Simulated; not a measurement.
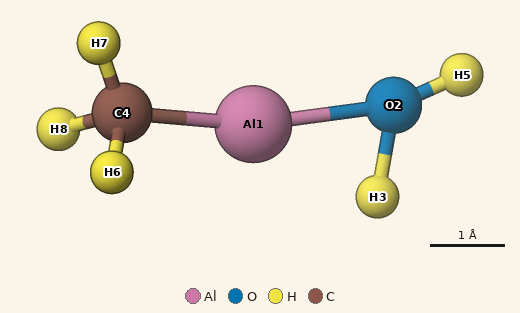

Figure 1. The input geometry (ball-and-stick view, seen at a tilt; atoms are numbered from 1 in the order of the input). Sticks mark near contacts. Bond lengths as drawn: Al–C 1.98 Å, Al–O 1.99 Å, C–H 1.09 to 1.21 Å and H–O 1.04 to 1.27 Å.

## Single-point calculation of CH$_{5}$AlO

System: CH$_{5}$AlO.
Method: RHF-CCSD(T), frozen core/def2-TZVPP.

The geometry is a randomly displaced structure. Figures and captions count atoms from 1; the log counts them from 0 in places.

Input file:
```yaml
crystal:
  periodic: [false, false, false]
  atoms:
    - {symbol: Al, position_ang: [-0.124700, -0.133600, -0.337800]}
    - {symbol: O, position_ang: [0.521800, -1.202300, -1.886000]}
    - {symbol: H, position_ang: [-0.487000, -1.807500, -1.411900]}
    - {symbol: C, position_ang: [-0.219500, 0.982100, 1.289500]}
    - {symbol: H, position_ang: [1.046700, -1.540300, -2.724000]}
    - {symbol: H, position_ang: [-0.373900, 0.294300, 2.273100]}
    - {symbol: H, position_ang: [0.599900, 1.658500, 1.529000]}
    - {symbol: H, position_ang: [-1.110000, 1.703200, 1.326300]}
basis:
  gaussian: {orbitals: def2-TZVPP}
correlation: {method: ccsd_t}
output: {forces: true}
```

Log:
```
Functional definition: HF
  name "HF"
  cite "Fock, Z. Phys. 61, 126 (1930) doi:10.1007/BF01340294"
  parent pbe
  exchange = exact_x
  correlation = 0
1033 factors; integrals over basis functions are off by at most 1.0e-3 eV
mean field evaluation 1: about -9723.5293 eV, gradient 4.1e1 eV
mean field evaluation 2: about -9723.5333 eV, gradient 4.1e1 eV
mean field evaluation 4: about -9727.2521 eV, gradient 4.0e0 eV
mean field evaluation 8: about -9727.3245 eV, gradient 3.7e-1 eV
mean field evaluation 16: about -9723.5296 eV, gradient 4.1e1 eV
mean field evaluation 32: about -9716.9268 eV, gradient 9.7e0 eV
mean field -9727.32691534 eV, -357.4726707196 hartree, gradient 2.1e-6 eV, S^2 0.000000; 1 other end points of the search recorded, 0 dependent functions left out; unrestricted orbitals would lower it
7 core orbitals not correlated: weight in the atoms' cores, before any rotation towards them, 1.000 or more for the frozen orbitals, at most 0.000 for the correlated occupied ones
reference -9727.32691534 eV, -357.4726707196 hartree; 9, 9 occupied and 158, 158 virtual orbitals, 1033 factors
second order -14.77209041 eV of doubles, -0.00000000 eV of singles
cycle   1  -14.82137195 eV  change   -4.9e-2 eV  update   1.0e-1
cycle   2  -15.25272215 eV  change   -4.3e-1 eV  update   3.6e-2
cycle   3  -15.36769033 eV  change   -1.1e-1 eV  update   2.0e-2
cycle   4  -15.35468097 eV  change    1.3e-2 eV  update   6.2e-3
cycle   5  -15.35306021 eV  change    1.6e-3 eV  update   3.5e-3
cycle   6  -15.35331537 eV  change   -2.6e-4 eV  update   1.6e-3
cycle   7  -15.35236657 eV  change    9.5e-4 eV  update   8.1e-4
cycle   8  -15.35255254 eV  change   -1.9e-4 eV  update   3.3e-4
cycle   9  -15.35267604 eV  change   -1.2e-4 eV  update   1.5e-4
cycle  10  -15.35259345 eV  change    8.3e-5 eV  update   6.9e-5
cycle  11  -15.35262437 eV  change   -3.1e-5 eV  update   3.3e-5
cycle  12  -15.35262452 eV  change   -1.5e-7 eV  update   1.3e-5
cycle  13  -15.35263318 eV  change   -8.7e-6 eV  update   6.3e-6
cycle  14  -15.35263805 eV  change   -4.9e-6 eV  update   2.4e-6
```

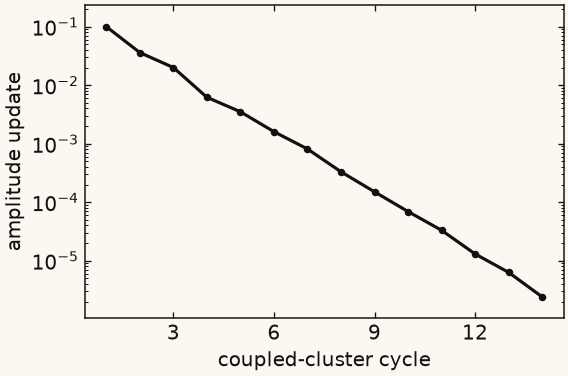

Figure 2. Convergence of the coupled-cluster equations: amplitude update against the coupled-cluster cycle. The residual falls at every step.

```
perturbative correction -0.69646862 eV, -0.0255947497 hartree
the calculation of the forces begins
Total energy: -9743.37602200 eV, -358.0624645111 hartree
Atom 0 at    -0.124700    -0.133600    -0.337800 Å, force    -1.071609    -1.089373    -0.321707 eV/Å
Atom 1 at     0.521800    -1.202300    -1.886000 Å, force     0.050579    -1.088990    -0.936508 eV/Å
Atom 2 at    -0.487000    -1.807500    -1.411900 Å, force     1.290273     1.226547    -0.339872 eV/Å
Atom 3 at    -0.219500     0.982100     1.289500 Å, force    -0.978297     0.163403     2.430615 eV/Å
Atom 4 at     1.046700    -1.540300    -2.724000 Å, force    -0.893888     0.648732     1.645741 eV/Å
Atom 5 at    -0.373900     0.294300     2.273100 Å, force     0.385648     1.256778    -2.194995 eV/Å
Atom 6 at     0.599900     1.658500     1.529000 Å, force     0.472707    -0.030171     0.095938 eV/Å
Atom 7 at    -1.110000     1.703200     1.326300 Å, force     0.744587    -1.086926    -0.379213 eV/Å
Dipole moment:     0.320934     0.076439    -0.169460 e Å
```

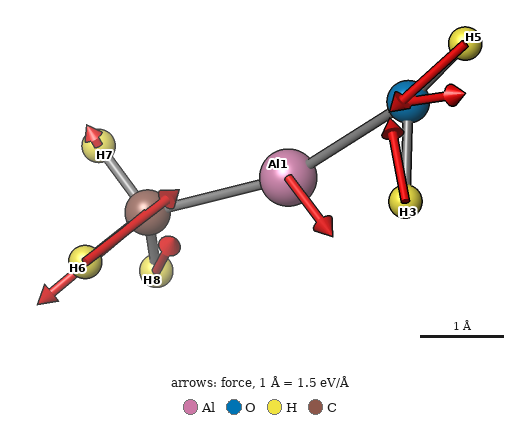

Figure 3. Forces on the atoms as red arrows (ball-and-stick view, seen at a tilt; atoms are numbered from 1 in the order of the input). The largest act on C4 (2.63 eV/Å); H6 (2.56 eV/Å); H5 (1.98 eV/Å); H3 (1.81 eV/Å), among others. The geometry is not a stationary point of this energy.

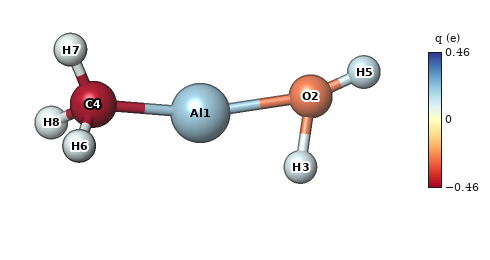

Figure 4. Mulliken charges, as the colour of each atom (ball-and-stick view, seen at a tilt; atoms are numbered from 1 in the order of the input). By element: Al +0.21, O −0.27, H +0.08 to +0.14 and C −0.43 e.

Key numbers:

| quantity | value |
| --- | --- |
| outcome | converged |
| total energy | −9743.3760 eV |
| mean-field energy | −9727.3269 eV |
| CCSD correlation | −15.3526 eV |
| (T) correction | −0.6965 eV |
| T1 diagnostic | 0.018 |
| SCF solution under orbital rotations | stable within restricted orbitals |
| largest force (length of the vector) | 2.625 eV/Å |
| dipole moment | 1.78 D |
| hardware | 4 CPU threads, shared host |
| wall time | 59 s (CPU time 3.8 min) |
| peak memory | 2.9 GiB |
